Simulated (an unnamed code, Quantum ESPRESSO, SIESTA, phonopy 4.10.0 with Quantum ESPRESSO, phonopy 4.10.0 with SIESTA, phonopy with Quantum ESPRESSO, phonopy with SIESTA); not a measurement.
## C (Diamond): what a setting does to phonons from forces

Wanted: convergence of finite-displacement phonons of C (Diamond).

Main program and level: Quantum ESPRESSO 7.5; DFT LDA, plane waves, GBRV ultrasoft pseudopotentials (first level).

**1. Starting point**

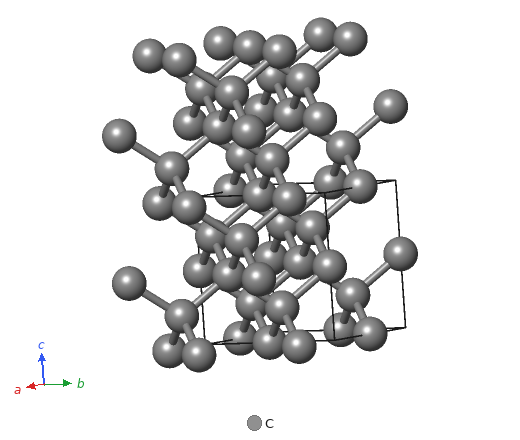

The cell as given, slightly off an axis (carbon grey). 2×1×2 cells are drawn. This picture shows the conventional cell, with its axes. Some periodic images of atoms are drawn too.

As a file:

```cif
data_structure
_symmetry_space_group_name_H-M 'Fd-3m:1'
_symmetry_Int_Tables_number 227
_cell_length_a 3.5667
_cell_length_b 3.5667
_cell_length_c 3.5667
_cell_angle_alpha 90.000
_cell_angle_beta 90.000
_cell_angle_gamma 90.000
_cell_volume 45.37
loop_
_atom_site_label
_atom_site_type_symbol
_atom_site_symmetry_multiplicity
_atom_site_Wyckoff_symbol
_atom_site_fract_x
_atom_site_fract_y
_atom_site_fract_z
_atom_site_occupancy
C1 C 8 b 0.00000 0.50000 0.00000 1
```

**2. A first look**

A cheap run with smearing and empty bands tells whether the crystal has a gap, which sets the smearing width and the k meshes later on.

This step: DFT LDA, scalar-relativistic, plane waves, PAW; PAW set soft_1 (unnamed code).

Contents of input.yaml:

```yaml
crystal:
  lattice:
    - [-1.78337, 0.0, 1.78337]
    - [0.0, 1.78337, 1.78337]
    - [-1.78337, 1.78337, 0.0]
  atoms:
    - { symbol: C, position: [0.5, 0.5, 0.5] }
    - { symbol: C, position: [0.25, 0.25, 0.25] }
kpoints:
  mp_grid: { grid: [8, 8, 8] }
hamiltonian:
  xc: lda
  pseudopotentials: { kind: paw, paw: { folder: soft_1 }, xc_functional: pbe }
scf:
  occupations: { method: gaussian, width: 0.1 }
output:
  forces: true
  stress: true
  eigenvalues: true
```

The run is started by

```bash
$ dft run input.yaml --threads 2 --pin off --max-ram 5120MiB --backend cpu --events-out ev --progress --plain --runs-dir out
```

Numbers of over 12 decimals in the logs are rounded to 6 here.

Log:

```text
Engine: dft, aarch64-unknown-linux-gnu
Pseudopotentials: kind: paw
Pseudopotential: C, paw, valence charge 4, recommended cutoff 420 eV (normal), soft_1/C.paw
Functional definition: SPW92
  exchange = slater_x
  correlation = pw_c
Crystal: 2 atoms, lattice volume = 11.344 Å³
Basis set: ecut = 420 eV, 229 PW (Γ)
Bands: 8, of which v1, the nominal top of the filled ones, is band 4 counted from 1 (3 counted from 0)
Symmetry: 48 space group operations
Space group: Fd-3m (ITA 227), of the structure as read, at distance tolerance 2.2e-5 Å
k-points: 29 of 512
Non-local potential: C, projectors of the file, l = 0: 2, l = 1: 2, l = 2: 1
PAW form: soft (Blöchl's): semilocal exchange-correlation on the pseudo side does not see the compensation charge
PAW frozen core: C, regenerated for the run's functional, and the local potential with it (the file was generated under x = pbe(κ = 0.804, μ = 0.219515), c = pbe(β = 0.066725))
[...]
E_ewald      = -347.961363
  E_core_change = 0.125665  (= ΣΔE_core)
  E_smearing   = -0.000000  (= −TS)
  E_closure    = 0.000000  (closes the sum)
  Σ components = -485.975572   (vs F -485.975572, Δ=0.00e0)
--- Forces (eV/Å), atoms counted from 1 ---
  atom   1  C     -0.00000000    -0.00000000    -0.00000000
  atom   2  C      0.00000000    -0.00000000    -0.00000000
  max |Σ_I F_I| component: 2.04e-16 eV/Å
--- Stress (GPa, compression-positive) ---
      -13.191412       0.000000      -0.000000
        0.000000     -13.191412      -0.000000
        0.000000       0.000000     -13.191412
  P = ⅓ Tr σ = -13.1914 GPa (-131.914 kbar)
--- Band table (eV; the first three rows and the last of 29) ---
  k-point 0: bands = ["-8.2429", "13.0937", "13.0937", "13.0937", "18.6328", "18.6328", "18.6328", "26.5699"]
  k-point 1: bands = ["-7.8108", "10.7026", "12.4417", "12.4417", "19.4850", "19.4850", "19.9290", "26.8680"]
  k-point 2: bands = ["-6.5271", "6.5545", "11.3485", "11.3485", "20.8146", "20.8146", "21.2697", "27.6251"]
  k-point 28: bands = ["1.3049", "1.3049", "4.7283", "4.7283", "23.5364", "23.5364", "25.3956", "25.3956"]
[key lines of the parts left out:]
SCF converged after 6 iterations
Free energy (F): -485.975572 eV
Fermi energy:    15.146378 eV
```

The job ended after 1.6 s (2 threads of Arm Neoverse V1, shared host; peak memory 0.28 GiB).

Worked out from the results:

| Quantity | Value |
| --- | --- |
| pressure | -13.19 GPa |
| gap on the k-mesh | 4.107 eV |
| volume per atom | 5.672 Å³ |

A gap of 4.1 eV opens on this mesh, so the crystal is taken as an insulator; the start stands at -13 GPa.

**3. The level's own cell, Quantum ESPRESSO LDA**

A level has its own equilibrium cell, which is sought here; levels that aren't relaxed below take the first one's cell. Plane waves with GBRV ultrasoft potentials: the basis doesn't move with the atoms and converges with the cutoff.

This step: DFT LDA, plane waves, GBRV ultrasoft pseudopotentials (Quantum ESPRESSO 7.5).

Contents of relax.py:

```python
import os
import numpy as np
from ase.io import read, write
from ase.calculators.espresso import Espresso, EspressoProfile
from ase.constraints import FixSymmetry
from ase.optimize import BFGS
from ase.filters import FrechetCellFilter

def calculator(label):
    return Espresso(profile=EspressoProfile(command='mpirun -n 2 pw.x -nk 2', pseudo_dir=os.path.abspath('pseudo')), directory=label,
                    pseudopotentials={'C': 'C.upf'}, kpts=(10, 10, 10),
                    input_data=dict(ecutwfc=61.0, ecutrho=366.0, occupations='smearing', smearing='gaussian', degauss=0.002, conv_thr=1e-10,
                                    mixing_beta=0.7, electron_maxstep=200, tprnfor=True, tstress=True))

atoms = read('POSCAR')
atoms.set_constraint(FixSymmetry(atoms, symprec=1e-3))
atoms.calc = calculator('relax')
opt = BFGS(FrechetCellFilter(atoms), trajectory='relax.traj')
if not opt.run(fmax=0.002, steps=80):
    raise RuntimeError('relaxation not converged')
print('cell', atoms.cell.cellpar().round(4), 'volume per atom', round(atoms.get_volume() / len(atoms), 4))
```

Contents of POSCAR:

```
C 
 1.0000000000000000
    -1.7833699999999999    0.0000000000000000    1.7833699999999999
     0.0000000000000000    1.7833699999999999    1.7833699999999999
    -1.7833699999999999    1.7833699999999999    0.0000000000000000
 C  
   2
Direct
  0.5000000000000000  0.5000000000000000  0.4999999999999999
  0.2500000000000000  0.2500000000000000  0.2500000000000000
```

The run is started by

```bash
$ python relax.py
```

Log:

```text
[clock times left out]
Step          Energy          fmax
BFGS:    0     -313.702791        0.450170
BFGS:    1     -313.709926        0.302244
BFGS:    2     -313.715521        0.007252
BFGS:    3     -313.715534        0.000132
cell [ 2.4979  2.4979  2.4979 60.     60.     60.    ] volume per atom 5.5103
```

Step by step:

```csv
step,energy less that of the first step (eV),volume (Å³)
1,0.0000,11.34
2,-0.0071,11.23
3,-0.0127,11.02
4,-0.0127,11.02
```

```csv
"conventional cell, symmetrised",before,after,change
a (Å),3.567,3.533,-1.0 %
b (Å),3.567,3.533,-1.0 %
c (Å),3.567,3.533,-1.0 %
volume (Å³/atom),5.67,5.51,-2.8 %
```

The relaxed structure:

```cif
data_structure
_symmetry_space_group_name_H-M 'P 1'
_symmetry_Int_Tables_number 1
_cell_length_a 2.4979
_cell_length_b 2.4979
_cell_length_c 2.4979
_cell_angle_alpha 60.000
_cell_angle_beta 60.000
_cell_angle_gamma 60.000
_cell_volume 11.02
loop_
_atom_site_label
_atom_site_type_symbol
_atom_site_fract_x
_atom_site_fract_y
_atom_site_fract_z
_atom_site_occupancy
C1 C 0.50000 0.50000 0.50000 1
C2 C 0.25000 0.25000 0.25000 1
```

Numbers from this step:

| Item | Value |
| --- | --- |
| volume per atom | 5.510 Å³ |

The cutoff is raised for this step, since the stress converges more slowly than the forces and a low one would shrink the cell.

**4. Displaced cells, Quantum ESPRESSO LDA (own cell)**

At the zone centre all cells move alike, so single atoms of the unit cell are moved, by 0.02 Å along the few directions that symmetry leaves unlike. A plane-wave run of another program serves as the yardstick of the series.

Contents of forces.py:

```python
import os
import numpy as np
from ase.io import read, write
from ase.calculators.espresso import Espresso, EspressoProfile
from glob import glob

def calculator(label):
    return Espresso(profile=EspressoProfile(command='mpirun -n 2 pw.x -nk 2', pseudo_dir=os.path.abspath('pseudo')), directory=label,
                    pseudopotentials={'C': 'C.upf'}, kpts=(10, 10, 10),
                    input_data=dict(ecutwfc=45.0, ecutrho=270.0, occupations='smearing', smearing='gaussian', degauss=0.002, conv_thr=1e-10,
                                    mixing_beta=0.7, electron_maxstep=200, tprnfor=True, tstress=False))

forces = []
for name in sorted(glob('POSCAR-*')):
    atoms = read(name, format='vasp')
    atoms.calc = calculator(name.replace('POSCAR', 'disp'))
    forces.append(atoms.get_forces())
    print(name, 'energy', round(atoms.get_potential_energy(), 6), 'eV  largest force', round(float(abs(forces[-1]).max()), 5), 'eV/A', flush=True)
np.save('forces.npy', np.array(forces))
```

Contents of POSCAR:

```
C 
 1.0000000000000000
    -1.7662758999999992    0.0000000000000000    1.7662758999999995
     0.0000000000000000    1.7662758999999997    1.7662758999999999
    -1.7662758999999992    1.7662758999999992    0.0000000000000000
 C  
   2
Direct
  0.5000000000000000  0.5000000000000000  0.5000000000000000
  0.2500000000000000  0.2500000000000000  0.2500000000000000
```

Contents of displace.py:

```python
import phonopy
from phonopy.interface.calculator import read_crystal_structure, write_supercells_with_displacements

cell, info = read_crystal_structure('POSCAR', interface_mode='vasp')
ph = phonopy.Phonopy(cell, supercell_matrix=[1, 1, 1], primitive_matrix='P')
ph.generate_displacements(distance=0.02)
write_supercells_with_displacements('vasp', ph.supercell, ph.supercells_with_displacements)
ph.save('phonopy_disp.yaml')
print(len(ph.supercells_with_displacements), 'displaced supercells of', len(ph.supercell), 'atoms')
```

The run is started by

```bash
$ python displace.py
$ python forces.py
```

Log:

```text
POSCAR-001 energy -313.704531 eV  largest force 0.54649 eV/A
```

The largest force component is 0.55 eV/Å. The forces are taken at 45 Ry, well under the cutoff of the relaxation, so they carry a larger basis error.

**5. Force constants by phonopy, Quantum ESPRESSO LDA (own cell)**

Forces over shifts give the constants, symmetry fills in the rest, and the drift of the forces is removed so that the acoustic modes vanish at Γ.

Contents of phonons.py:

```python
import numpy as np
import phonopy

ph = phonopy.load('phonopy_disp.yaml', produce_fc=False, is_nac=False)
f = np.load('forces.npy')
ph.forces = f - f.mean(axis=1, keepdims=True)
ph.produce_force_constants()
ph.symmetrize_force_constants()
ph.run_qpoints([[0, 0, 0]])
print('THz', np.round(ph.qpoints.frequencies[0], 3))
ph.set_irreps([0, 0, 0], degeneracy_tolerance=0.05)
ph.show_irreps()
```

The run is started by

```bash
$ python phonons.py
```

Log:

```text
THz [-0.     0.     0.    39.657 39.657 39.657]

-------------------------------
  Irreducible representations
-------------------------------
q-point: [0. 0. 0.]
Point group: m-3m
Point group at q-point: m-3m

Original rotation matrices:

     1         2         3         4         5         6
 --------  --------  --------  --------  --------  --------
  1  0  0   1  1  1   0  1  0   0  0 -1   0  0  1  -1  0  0
  0  1  0   0  0 -1   1  0  0   1  1  1  -1 -1 -1   0 -1  0
  0  0  1  -1  0  0  -1 -1 -1   0 -1  0   1  0  0   1  1  1

     7         8         9        10        11        12
 --------  --------  --------  --------  --------  --------
 -1 -1 -1   0 -1  0   0  0  1  -1  0  0  -1 -1 -1   0 -1  0
  0  0  1  -1  0  0   0  1  0   0  0 -1   1  0  0   1  1  1
  0  1  0   0  0 -1  -1 -1 -1   0 -1  0   0  0  1  -1  0  0

    13        14        15        16        17        18
 --------  --------  --------  --------  --------  --------
  1  0  0   1  1  1   0  1  0   0  0 -1  -1 -1 -1   0 -1  0
 -1 -1 -1   0 -1  0   0  0  1  -1  0  0   0  1  0   0  0 -1
  0  1  0   0  0 -1   1  0  0   1  1  1   1  0  0   1  1  1

    19        20        21        22        23        24
 --------  --------  --------  --------  --------  --------
  0  0  1  -1  0  0   0  1  0   0  0 -1   1  0  0   1  1  1
  1  0  0   1  1  1  -1 -1 -1   0 -1  0   0  0  1  -1  0  0
  0  1  0   0  0 -1   0  0  1  -1  0  0  -1 -1 -1   0 -1  0

    25        26        27        28        29        30
 --------  --------  --------  --------  --------  --------
 -1  0  0  -1 -1 -1   0 -1  0   0  0  1   0  0 -1   1  0  0
  0 -1  0   0  0  1  -1  0  0  -1 -1 -1   1  1  1   0  1  0
  0  0 -1   1  0  0   1  1  1   0  1  0  -1  0  0  -1 -1 -1

    31        32        33        34        35        36
 --------  --------  --------  --------  --------  --------
  1  1  1   0  1  0   0  0 -1   1  0  0   1  1  1   0  1  0
[...]
37        38        39        40        41        42
 --------  --------  --------  --------  --------  --------
[...]
43        44        45        46        47        48
 --------  --------  --------  --------  --------  --------
[...]
Transformation matrix:

-0.500  0.000 -0.500
 0.000  0.500  0.500
 0.500  0.500  0.000

Rotation matrices after transformation matrix:

     E        C4       C4^2       C4       C4^2       C2
 --------  --------  --------  --------  --------  --------
[...]
C4^2       C2        C3        C2        C3        C4
 --------  --------  --------  --------  --------  --------
[...]
C3        C2        C3        C4        C3        C4
 --------  --------  --------  --------  --------  --------
[...]
C3        C2        C3        C2        C3        C4
 --------  --------  --------  --------  --------  --------
[...]
i        S4        sgh       S4        sgh       sgd
 --------  --------  --------  --------  --------  --------
[...]
sgh       sgd       S6        sgd       S6        S4
 --------  --------  --------  --------  --------  --------
[...]
0 -1  0  -1  0  0  -1  0  0   0  1  0   1  0  0   0 -1  0
  0  0  1   0  0  1   0 -1  0  -1  0  0   0  1  0   1  0  0

    S6        sgd       S6        S4        S6        S4
 --------  --------  --------  --------  --------  --------
  0  0  1   0  0  1   0  0  1   0  0  1   0 -1  0  -1  0  0
 -1  0  0   0  1  0   1  0  0   0 -1  0   0  0 -1   0  0 -1
  0  1  0   1  0  0   0 -1  0  -1  0  0  -1  0  0   0  1  0

    S6        sgd       S6        sgd       S6        S4
 --------  --------  --------  --------  --------  --------
  0  1  0   1  0  0   0  1  0   1  0  0   0 -1  0  -1  0  0
  0  0 -1   0  0 -1   0  0  1   0  0  1   0  0  1   0  0  1
  1  0  0   0 -1  0  -1  0  0   0  1  0   1  0  0   0 -1  0

Character table:

  1 (  -0.000): T1u
    ( 3,   0.0) ( 1,   0.0) ( 1, 180.0) ( 1,   0.0) ( 1, 180.0) ( 1, 180.0)
    ( 1, 180.0) ( 1, 180.0) ( 0,   0.0) ( 1, 180.0) ( 0,   0.0) ( 1,   0.0)
    ( 0,   0.0) ( 1, 180.0) ( 0,   0.0) ( 1,   0.0) ( 0,   0.0) ( 1,   0.0)
    ( 0,   0.0) ( 1, 180.0) ( 0,   0.0) ( 1, 180.0) ( 0,   0.0) ( 1,   0.0)
    ( 3, 180.0) ( 1, 180.0) ( 1,   0.0) ( 1, 180.0) ( 1,   0.0) ( 1,   0.0)
    ( 1,   0.0) ( 1,   0.0) ( 0,   0.0) ( 1,   0.0) ( 0,   0.0) ( 1, 180.0)
    ( 0,   0.0) ( 1,   0.0) ( 0,   0.0) ( 1, 180.0) ( 0,   0.0) ( 1, 180.0)
    ( 0,   0.0) ( 1,   0.0) ( 0,   0.0) ( 1,   0.0) ( 0,   0.0) ( 1, 180.0)

  4 (  39.657): T2g
    ( 3,   0.0) ( 1, 180.0) ( 1, 180.0) ( 1, 180.0) ( 1, 180.0) ( 1,   0.0)
    ( 1, 180.0) ( 1,   0.0) ( 0,   0.0) ( 1,   0.0) ( 0,   0.0) ( 1, 180.0)
    ( 0,   0.0) ( 1,   0.0) ( 0,   0.0) ( 1, 180.0) ( 0,   0.0) ( 1, 180.0)
    ( 0,   0.0) ( 1,   0.0) ( 0,   0.0) ( 1,   0.0) ( 0,   0.0) ( 1, 180.0)
    ( 3,   0.0) ( 1, 180.0) ( 1, 180.0) ( 1, 180.0) ( 1, 180.0) ( 1,   0.0)
    ( 1, 180.0) ( 1,   0.0) ( 0,   0.0) ( 1,   0.0) ( 0,   0.0) ( 1, 180.0)
    ( 0,   0.0) ( 1,   0.0) ( 0,   0.0) ( 1, 180.0) ( 0,   0.0) ( 1, 180.0)
    ( 0,   0.0) ( 1,   0.0) ( 0,   0.0) ( 1,   0.0) ( 0,   0.0) ( 1, 180.0)
```

Numbers from this step:

* highest optical zone-centre mode (no LO-TO term): 1323 cm⁻¹
* lowest optical zone-centre mode: 1323 cm⁻¹

No LO-TO term; unit eigenvectors of the mass-weighted matrix. Modes at Γ:

```csv
mode,frequency (cm⁻¹),symmetry
1,0.0,T1u
2,0.0,T1u
3,0.0,T1u
4,1322.8,T2g
5,1322.8,T2g
6,1322.8,T2g
```

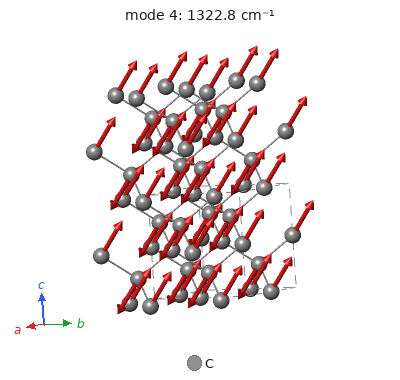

Displacement patterns of mode 4 at Γ; arrows are exaggerated. 2×1×2 conventional cells are drawn. Some periodic images of atoms are drawn too.

The lowest optical mode at Γ lies at 1323 cm⁻¹.

**6. Displaced cells, energy shift 0.001 Ry**

The energy shift sets how far the orbitals reach: a small one means longer, softer and dearer orbitals. Strictly confined atomic orbitals (DZP) keep the basis small; forces then carry an error of the basis and a ripple from the real-space grid.

This step: DFT LDA, numerical atomic orbitals (DZP), PseudoDojo norm-conserving pseudopotentials converted to PSML (SIESTA 5.4.2).

Contents of forces.py:

```python
import os
import numpy as np
from ase.io import read, write
from ase.units import Rydberg
from ase.calculators.siesta import Siesta
from ase.calculators.siesta.parameters import Species
from glob import glob

def calculator(label):
    return Siesta(label='siesta', directory=label, command='mpirun -n 2 siesta < PREFIX.fdf > PREFIX.out', xc='PW92', basis_set='DZP',
                  energy_shift=0.001 * Rydberg, mesh_cutoff=800 * Rydberg, spin='non-polarized', pseudo_path=os.path.abspath('pseudo'), symlink_pseudos=True,
                  species=[Species(symbol=e, basis_set='DZP', pseudopotential=e + '.psml') for e in ['C']],
                  fdf_arguments={'kgrid.MonkhorstPack': ['10 0 0 0.0', '0 10 0 0.0', '0 0 10 0.0'], 'SCF.DM.Tolerance': 1e-6, 'MaxSCFIterations': 200, 'SCF.MustConverge': True,
                                 'ElectronicTemperature': '0.01 eV', 'SCF.Mixer.Weight': 0.2, 'SCF.Mixer.History': 8, 'Diag.ParallelOverK': True,
                                 'Grid.CellSampling': ['0.5 0.5 0.0', '0.5 0.0 0.5', '0.0 0.5 0.5']})

forces = []
for name in sorted(glob('POSCAR-*')):
    atoms = read(name, format='vasp')
    atoms.calc = calculator(name.replace('POSCAR', 'disp'))
    forces.append(atoms.get_forces())
    print(name, 'energy', round(atoms.get_potential_energy(), 6), 'eV  largest force', round(float(abs(forces[-1]).max()), 5), 'eV/A', flush=True)
np.save('forces.npy', np.array(forces))
```

POSCAR is that of step 4.

displace.py is that of step 4.

The run is started by

```bash
$ python displace.py
$ python forces.py
```

Log:

```text
POSCAR-001 energy -327.927515 eV  largest force 0.58491 eV/A
```

Hardware: 2 MPI ranks.

The largest force component is 0.58 eV/Å.

**7. Force constants by phonopy, energy shift 0.001 Ry**

phonons.py is that of step 5.

The run is started by

```bash
$ python phonons.py
```

Log:

```text
THz [-0.     0.     0.    41.026 41.026 41.026]

-------------------------------
  Irreducible representations
-------------------------------
q-point: [0. 0. 0.]
Point group: m-3m
Point group at q-point: m-3m

Original rotation matrices:

     1         2         3         4         5         6
 --------  --------  --------  --------  --------  --------
  1  0  0   1  1  1   0  1  0   0  0 -1   0  0  1  -1  0  0
  0  1  0   0  0 -1   1  0  0   1  1  1  -1 -1 -1   0 -1  0
  0  0  1  -1  0  0  -1 -1 -1   0 -1  0   1  0  0   1  1  1

     7         8         9        10        11        12
 --------  --------  --------  --------  --------  --------
[...]
13        14        15        16        17        18
 --------  --------  --------  --------  --------  --------
[...]
37        38        39        40        41        42
[...]
43        44        45        46        47        48
[...]
Transformation matrix:

-0.500  0.000 -0.500
 0.000  0.500  0.500
 0.500  0.500  0.000

[...]
C4^2       C2        C3        C2        C3        C4
[...]
C3        C2        C3        C4        C3        C4
[...]
C3        C2        C3        C2        C3        C4
[...]
i        S4        sgh       S4        sgh       sgd
[...]
sgh       sgd       S6        sgd       S6        S4
[...]
S6        sgd       S6        S4        S6        S4
 --------  --------  --------  --------  --------  --------
[...]
S6        sgd       S6        sgd       S6        S4
 --------  --------  --------  --------  --------  --------
[...]
0  0 -1   0  0 -1   0  0  1   0  0  1   0  0  1   0  0  1
  1  0  0   0 -1  0  -1  0  0   0  1  0   1  0  0   0 -1  0

Character table:

  1 (  -0.000): T1u
    ( 3,   0.0) ( 1,   0.0) ( 1, 180.0) ( 1,   0.0) ( 1, 180.0) ( 1, 180.0)
    ( 1, 180.0) ( 1, 180.0) ( 0,   0.0) ( 1, 180.0) ( 0,   0.0) ( 1,   0.0)
    ( 0,   0.0) ( 1, 180.0) ( 0,   0.0) ( 1,   0.0) ( 0,   0.0) ( 1,   0.0)
[...]
4 (  41.026): T2g
[...]
( 0,   0.0) ( 1,   0.0) ( 0,   0.0) ( 1, 180.0) ( 0,   0.0) ( 1, 180.0)
    ( 0,   0.0) ( 1,   0.0) ( 0,   0.0) ( 1,   0.0) ( 0,   0.0) ( 1, 180.0)
```

The highest optical mode goes from 1323 cm⁻¹ in the first run to 1368 cm⁻¹ in the same cell.

**8. The two compared: Quantum ESPRESSO LDA GBRV ultrasoft 45 (own cell) and SIESTA LDA DZP, shift 0.001 Ry**

Both runs label their modes, so like is set beside like.

Worked out from the results:

```yaml
root_mean_square_difference: 45.68 cm⁻¹
largest_difference: 45.68 cm⁻¹
```

Optical modes, paired by symmetry label. Frequencies side by side, by row:

```csv
q (reciprocal lattice),mode,Quantum ESPRESSO LDA GBRV ultrasoft 45 (own cell) (cm⁻¹),"SIESTA LDA DZP, shift 0.001 Ry (cm⁻¹)"
0 0 0,4,1323,1368
0 0 0,5,1323,1368
0 0 0,6,1323,1368
```

The largest difference on the solved modes is 45.7 cm⁻¹, 3.5 % of the first level's highest frequency, on a mode that goes from 1323 to 1368 cm⁻¹.

[end of part 1 of 2]

[Host names and launcher messages were left out of these logs when they were recorded.]

[Logs are printed without paths, hosts, clocks, repeated set-up lines and the standing remarks that a program may print on its own settings, such as how far it seeks lower states.]

[Hosts, paths, dates, database ids (printed as entryN), source tags and the programs' standing remarks are cut or masked in the printed files.]
